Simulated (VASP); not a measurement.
## MnB4: energy above the fitted minimum against volume, fitted and tested on a withheld row

System: MnB4, 4 Mn and 16 B in the cell, space group P2_1/c. From the study “A VASP study of MnB4 (rev-vdW-DF2 + U): structure first, properties next”.

Method: Birch-Murnaghan fit, rev-vdW-DF2, DFT+U (Mn d 3 eV); plane waves and PAW (VASP 6.6.1). Only the typed magnetic starts were tried, so the magnetic ground state may differ and with it the other results. No search among competing phases was made, and a listed structure need not be the one stable at ambient conditions. All values are for a static lattice at zero temperature.

Computed values, one withheld:

```csv
volume (Å³/atom),energy above the fitted minimum (eV/atom)
6.7354,0.02681
6.8788,0.01174
7.0221,0.00301
7.1654,0.00000
7.3087,0.00223
7.452,0.00916
7.5953,?
```

What energy above the fitted minimum should the row at volume = 7.5953 Å³/atom hold? Fit a suitable law to the other rows.

**Law.** Energy against volume follows the Birch–Murnaghan form, which is a polynomial in the Eulerian strain: third order, a cubic in t = (V/7.1654)^(−2/3) − 1. In symbols, E = c0 + c1 t + c2 t² + c3 t³, with energy above the fitted minimum in eV/atom.

**Fit.** Least squares on 6 rows gives c0 = 9.9895e-6, c1 = 0.0231155, c2 = 14.6074 and c3 = -1.18916.

```csv
volume (Å³/atom),t,computed,fit,computed − fit
6.7354,0.042121,0.02681,0.026811,-0.000001
6.8788,0.027587,0.01174,0.011739,0.000001
7.0221,0.013559,0.00301,0.003006,0.000004
7.1654,0,0.00000,0.000010,-0.000010
7.3087,-0.013114,0.00223,0.002222,0.000008
7.452,-0.025807,0.00916,0.009162,-0.000002
```

The slope vanishes at t = -7.91e-4, so the minimum lies at V = 7.1654 × (1 + t)^(−3/2) = 7.174 Å³/atom. There B = V d²E/dV² = (4/9)(1 + t)² (d²E/dt²) / V = 290 GPa.

**Prediction.** At volume = 7.5953 Å³/atom, t = -0.038099, so the law predicts 0.020398 eV/atom. The computed value is 0.02039 eV/atom, 0.000008 below the prediction. The row lies beyond the fitted rows, so this is an extrapolation. The miss is 1.5 times the rms residual of the fit, 0.000006.

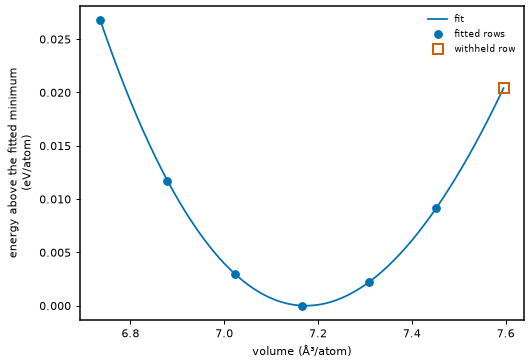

The rows, the fitted law and the withheld row.

Wall times in the study that this comes from, which may hold more runs than are used here (VASP, rev-vdW-DF2+U, spin-polarised, MnB4, 20 atoms, cutoff 420 eV), all on 8 MPI ranks of Intel Xeon 6975P-C (Granite Rapids), shared host:

| run | k-mesh | runs | wall time |
| --- | --- | --- | --- |
| cell relaxation | 5×4×5 | 1 | 19 min |
| SCF | 5×4×5 | 8 | 1.8 to 3.3 min each |
| SCF and bands | 5×4×5 | 1 | 5.5 min |
| SCF and DOS | 7×6×7 | 1 | 4.6 min |

[Lines on the potential files, build, host, timing and source positions are cut from VASP's logs without a mark.]

[Logs are printed without paths, hosts, clocks, repeated set-up lines and the standing remarks that a program may print on its own settings, such as how far it seeks lower states.]

[Hosts, paths, dates, database ids (printed as entryN), source tags and the programs' standing remarks are cut or masked in the printed files.]

[A measured line is paired with the nearest computed mode of its activity, which favours agreement.]

[In band tables of VASP the shares of atoms and orbitals are scaled to a sum of 1 inside the atoms' spheres.]
